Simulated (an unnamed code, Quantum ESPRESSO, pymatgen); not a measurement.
# Which functional reproduces the cell of TiO2 (Anatase)?, part 2 of 2

The experiment: a structure determination of TiO2 (Anatase) (doi:10.1524/zkri.1972.136.3-4.273, 1972; from the Crystallography Open Database) gives coordinates of symmetry I4_1/amd and, in the standard setting, a = 3.7842 Å, c = 9.5146 Å, at 298.15 K. Of 3 other database entries left by a screen for date, conditions and known doubts (one for each paper, copies merged, outliers from papers on other subjects dropped), 3 agree within 0.3 % on the edges; their volumes differ by 0.0 to +0.1 %. The database also has entries of this formula in P4_2/mnm, Pbca and Pbcn, which weren't examined. The runs start from another database entry of the same phase, one of these (a = 3.7850 Å, c = 9.5196 Å). The calculations give a static lattice, without the thermal and zero-point expansion that the measured cell holds, so a cell somewhat smaller than measured can be the better one. How near does each level of theory come, and at what cost?

Plane-wave DFT relaxations.

So far, conv a (Å): step 2 (PBE, the base run) 3.80; step 3 (RPBE) 3.82; step 5 (r2SCAN, cutoff 500 eV) 3.78.

## 6. PBE (QE, GBRV)

Level of this step: DFT, PBE, plane waves, GBRV 1.5 ultrasoft potentials, scalar-relativistic, no spin, cell and ions relaxed at zero pressure, no thermal or zero-point expansion (Quantum ESPRESSO).

Another program, Quantum ESPRESSO, with other potentials tests how much of the PBE result belongs to the implementation.

File pw.in:

```
&control
  calculation = 'vc-relax'
  pseudo_dir = './'
  outdir = './tmp'
  disk_io = 'none'
  tstress = .true.
  tprnfor = .true.
  forc_conv_thr = 3.89e-04
  etot_conv_thr = 1.0e-4
  nstep = 60
/
&system
  ibrav = 0
  nat = 6
  ntyp = 2
  ecutwfc = 40
  ecutrho = 240
  occupations = 'smearing'
  smearing = 'fd'
  degauss = 0.00367
/
&electrons
  conv_thr = 3.0e-08
  mixing_beta = 0.4
  electron_maxstep = 120
/
&ions
/
&cell
  press_conv_thr = 0.15
/
ATOMIC_SPECIES
  Ti 47.867 ti_pbe_v1.4.uspp.F.UPF
  O 15.999 o_pbe_v1.2.uspp.F.UPF
CELL_PARAMETERS angstrom
  -1.89250000 1.89250000 4.75980000
  1.89250000 -1.89250000 4.75980000
  1.89250000 1.89250000 -4.75980000
ATOMIC_POSITIONS crystal
  Ti 0.00000000 0.00000000 0.00000000
  Ti 0.75000000 0.25000000 0.50000000
  O 0.21017000 0.21017000 0.00000000
  O 0.96017000 0.46017000 0.50000000
  O 0.53983000 0.03983000 0.50000000
  O 0.78983000 0.78983000 0.00000000
K_POINTS automatic
  10 10 10 0 0 0
```

Launch:

```bash
$ OMP_NUM_THREADS=1 mpirun -n 4 pw.x -nk 4 -in pw.in > pw.x.log
```

Numbers of over 12 decimals in the logs are rounded to 6 here.

Log:

```text
Program PWSCF v.7.5 starts

     This program is part of the open-source Quantum ESPRESSO suite
     for quantum simulation of materials; please cite
         "P. Giannozzi et al., J. Phys.:Condens. Matter 21 395502 (2009);
         "P. Giannozzi et al., J. Phys.:Condens. Matter 29 465901 (2017);
         "P. Giannozzi et al., J. Chem. Phys. 152 154105 (2020);
          URL
     in publications or presentations arising from this work. More details at

[...]
0.00000000   0.00000259   0.00000000            0.00        0.38        0.00
   0.00000000   0.00000000   0.00000540            0.00        0.00        0.79

     Message from routine punch:
     Nothing written, as per user request (disk_io='none')

     [... timings left out ...]
=------------------------------------------------------------------------------=
   JOB DONE.
=------------------------------------------------------------------------------=
[key lines of the parts left out:]
!    total energy              =    -368.46466789 Ry
the Fermi energy is     8.1012 ev
convergence has been achieved in  15 iterations
```

Conventional cell: a = 3.8024 Å (+0.48 %), c = 9.6938 Å (+1.88 %); volume 11.679 Å³ an atom.

PBE (QE, GBRV): volume error +2.9 %, against +2.8 % for PBE; the edges move by 0.10 % at most.

## 7. PBE-D3(BJ)

Semilocal functionals miss long-range dispersion, so an attractive term is added, which should shrink the cell.

File input.yaml:

```yaml
crystal:
  lattice:
    - [-1.8925, 1.8925, 4.7598]
    - [1.8925, -1.8925, 4.7598]
    - [1.8925, 1.8925, -4.7598]
  atoms:
    - { symbol: Ti, position: [0.0, 0.0, 0.0] }
    - { symbol: Ti, position: [0.75, 0.25, 0.5] }
    - { symbol: O, position: [0.21017, 0.21017, 0.0] }
    - { symbol: O, position: [0.96017, 0.46017, 0.5] }
    - { symbol: O, position: [0.53983, 0.03983, 0.5] }
    - { symbol: O, position: [0.78983, 0.78983, 0.0] }
kpoints:
  mp_grid: { grid: [10, 10, 10] }
scf:
  occupations: { method: fermi_dirac, width: 0.05 }
hamiltonian:
  xc: pbe
  pseudopotentials: { kind: paw, paw: { folder: soft_1 } }
  dispersion: d3bj
relax:
  f_tol: 0.01
  max_steps: 60
  cell: { stress_tol: 0.02 }
output:
  forces: true
  stress: true
```

Launch:

```bash
$ dft run input.yaml --threads 4 --pin off --max-ram 10240MiB --backend cpu --events-out ev --progress --plain --runs-dir out
```

Log:

```text
[...]
Crystal: 6 atoms, lattice volume = 68.190 Å³
Basis set: ecut = 420 eV, 1323 PW (Γ), FFT grids on a1+a3, a2+a3, a3, exchange–correlation on 54×54×80 points (8 copies of the dense FFT grid, shifted against one another)
Bands: 30, of which v1, the nominal top of the filled ones, is band 24 counted from 1 (23 counted from 0)
Symmetry: 16 space group operations
[...]
cell:  # Å, volume = 68.6607 Å³
    - [-1.893462, 1.893462, 4.787786]
    - [1.893462, -1.893462, 4.787786]
    - [1.893462, 1.893462, -4.787786]
  atoms:
    - { symbol: Ti, position: [0, 0, 0] }
    - { symbol: Ti, position: [0.750000, 0.250000, 0.500000] }
    - { symbol: O, position: [0.208034, 0.208034, 0] }
    - { symbol: O, position: [0.958034, 0.458034, 0.5] }
    - { symbol: O, position: [0.541966, 0.041966, 0.500000] }
    - { symbol: O, position: [0.791966, 0.791966, 0] }
[key lines of the parts left out:]
SCF converged after 5 iterations
Free energy (F): -7278.845803 eV
Fermi energy:    8.277205 eV
P = ⅓ Tr σ = 0.0014 GPa (0.014 kbar)
```

The job ended after 21 s (4 threads; peak memory 0.48 GiB; 79 s of CPU time).

Conventional cell: a = 3.7869 Å (+0.07 %), c = 9.5756 Å (+0.64 %); volume 11.443 Å³ an atom.

PBE-D3(BJ): volume error +0.8 %, against +2.8 % for PBE; the edges move by 1.32 % at most.

## 8. PBE-D4

A dispersion term is added to PBE, to see how much it pulls the cell in. D4 scales its coefficients with the atomic charges, which D3 doesn't.

Changes to input.yaml since step 7:

```diff
@@ -19,3 +19,3 @@
   pseudopotentials: { kind: paw, paw: { folder: soft_1 } }
-  dispersion: d3bj
+  dispersion: d4
 relax:
```

Log:

```text
[...]
Crystal: 6 atoms, lattice volume = 68.190 Å³
Basis set: ecut = 420 eV, 1323 PW (Γ), FFT grids on a1+a3, a2+a3, a3, exchange–correlation on 54×54×80 points (8 copies of the dense FFT grid, shifted against one another)
Bands: 30, of which v1, the nominal top of the filled ones, is band 24 counted from 1 (23 counted from 0)
Symmetry: 16 space group operations
[...]
cell:  # Å, volume = 68.7146 Å³
    - [-1.891216, 1.891216, 4.802930]
    - [1.891216, -1.891216, 4.802930]
    - [1.891216, 1.891216, -4.802930]
  atoms:
    - { symbol: Ti, position: [0, 0, 0] }
    - { symbol: Ti, position: [0.75, 0.25, 0.5] }
    - { symbol: O, position: [0.207474, 0.207474, 0] }
    - { symbol: O, position: [0.957474, 0.457474, 0.5] }
    - { symbol: O, position: [0.542526, 0.042526, 0.5] }
    - { symbol: O, position: [0.792526, 0.792526, 0] }
[key lines of the parts left out:]
SCF converged after 5 iterations
Free energy (F): -7278.624077 eV
Fermi energy:    8.270994 eV
P = ⅓ Tr σ = 0.0017 GPa (0.017 kbar)
```

Run time: 22 s. Hardware: 4 threads; peak memory 0.49 GiB.

Conventional cell: a = 3.7824 Å (-0.05 %), c = 9.6059 Å (+0.96 %); volume 11.452 Å³ an atom.

PBE-D4: volume error +0.9 %, against +2.8 % for PBE; the edges move by 1.01 % at most.

## 9. r2SCAN+rVV10

Semilocal functionals miss long-range dispersion, so an attractive term is added, which should shrink the cell. rVV10 is a nonlocal functional of the density, not a sum over atom pairs. The cutoff is 500 eV.

Changes to input.yaml since step 8:

```diff
@@ -17,5 +17,5 @@
 hamiltonian:
-  xc: pbe
+  xc: r2scan
   pseudopotentials: { kind: paw, paw: { folder: soft_1 } }
-  dispersion: d4
+  dispersion: rvv10
 relax:
```

Log:

```text
[...]
Crystal: 6 atoms, lattice volume = 68.190 Å³
Basis set: ecut = 500 eV, 1693 PW (Γ), FFT grids on a1+a3, a2+a3, a3, exchange–correlation on 128×128×180 points (64 copies of the dense FFT grid, shifted against one another)
Bands: 30, of which v1, the nominal top of the filled ones, is band 24 counted from 1 (23 counted from 0)
Symmetry: 16 space group operations
[...]
cell:  # Å, volume = 67.9619 Å³
    - [-1.887733, 1.887733, 4.767864]
    - [1.887733, -1.887733, 4.767864]
    - [1.887733, 1.887733, -4.767864]
  atoms:
    - { symbol: Ti, position: [0, 0, 0] }
    - { symbol: Ti, position: [0.75, 0.25, 0.5] }
    - { symbol: O, position: [0.207981, 0.207981, 0] }
    - { symbol: O, position: [0.957981, 0.457981, 0.5] }
    - { symbol: O, position: [0.542019, 0.042019, 0.5] }
    - { symbol: O, position: [0.792019, 0.792019, 0] }
[key lines of the parts left out:]
SCF converged after 5 iterations
Free energy (F): -7290.093494 eV
Fermi energy:    8.230961 eV
P = ⅓ Tr σ = 0.0057 GPa (0.057 kbar)
```

Elapsed: 39 s, on 4 threads; peak memory 0.73 GiB.

Conventional cell: a = 3.7755 Å (-0.23 %), c = 9.5357 Å (+0.22 %); volume 11.327 Å³ an atom.

r2SCAN+rVV10: volume error -0.2 %, against +0.5 % for r2SCAN; the edges move by 0.55 % at most.

## 10. All runs together

```
           run  Δa (%)  Δc (%)     c/a  ΔV (%)  largest atom shift from the start (Å)  wall time
           PBE   +0.38   +1.99  2.5547    +2.8                                  0.037       36 s
          RPBE   +1.02   +3.07  2.5653    +5.2                                  0.044       25 s
        r2SCAN   -0.16   +0.78  2.5380    +0.5                                  0.028       42 s
PBE (QE, GBRV)   +0.48   +1.88  2.5494    +2.9                                  0.034          –
    PBE-D3(BJ)   +0.07   +0.64  2.5286    +0.8                                  0.020       21 s
        PBE-D4   -0.05   +0.96  2.5396    +0.9                                  0.026       22 s
  r2SCAN+rVV10   -0.23   +0.22  2.5257    -0.2                                  0.021       39 s
```

The measured c/a is 2.5143. Shifts are changes of fractional coordinates times the final cell. The unnamed code times are on 4 threads of Arm Neoverse V1, shared host.

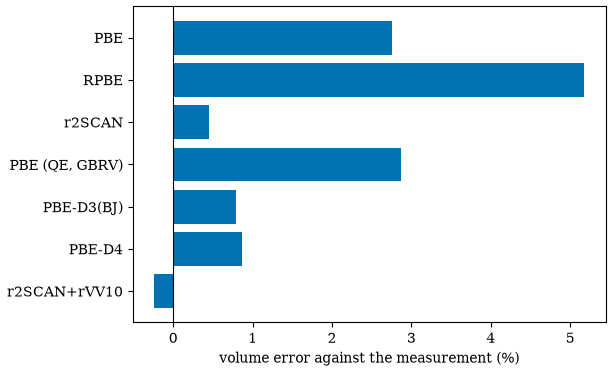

Volume error of each run; bars to the left are cells smaller than measured.

## 11. What came out

```
measured volume                            : 11.354 Å³ an atom
range over the levels shown, base settings : -0.2 to +5.2 %
a, r2SCAN+rVV10                            : 3.7755 Å (measured 3.7842 Å)
c, r2SCAN+rVV10                            : 9.5357 Å (measured 9.5146 Å)
```

What this shows: Among the levels shown here at base settings, second runs of a level in another program or with other potentials apart, nearest the measured volume is r2SCAN+rVV10 (-0.2 %) and furthest RPBE (+5.2 %). Thermal and zero-point motion add to the measured volume, from a few tenths of a percent in stiff or open networks to a few percent in soft salts, soft metals and crystals of the lightest elements, and a static lattice lacks it, so the fair target lies somewhat below the measured value, by an amount that wasn't calculated. The order among levels that lie close together is therefore not settled, and convergence was looked at for the base level at most. Dispersion changes the volume by -2.0 points in PBE-D3(BJ), -1.9 points in PBE-D4 and -0.7 points in r2SCAN+rVV10. PBE (QE, GBRV) lands +0.1 points from the PBE run in the unnamed code; its own cutoff and mesh weren't tested. Among the unnamed-code levels shown, wall times run from 21 s (PBE-D3(BJ)) to 42 s (r2SCAN); they depend on the number of relaxation steps and on a shared host as well as on the functional. The series held 16 more runs that this account leaves out, of which 6 used unsound settings on purpose. Further levels at base settings are among them, so «nearest», «furthest» and the ranges hold for the levels shown alone.

[Logs are printed without paths, hosts, clocks, repeated set-up lines and the standing remarks that a program may print on its own settings, such as how far it seeks lower states.]

[Hosts, paths, dates, database ids (printed as entryN), source tags and the programs' standing remarks are cut or masked in the printed files.]

[Quantum ESPRESSO's closing line is left out.]
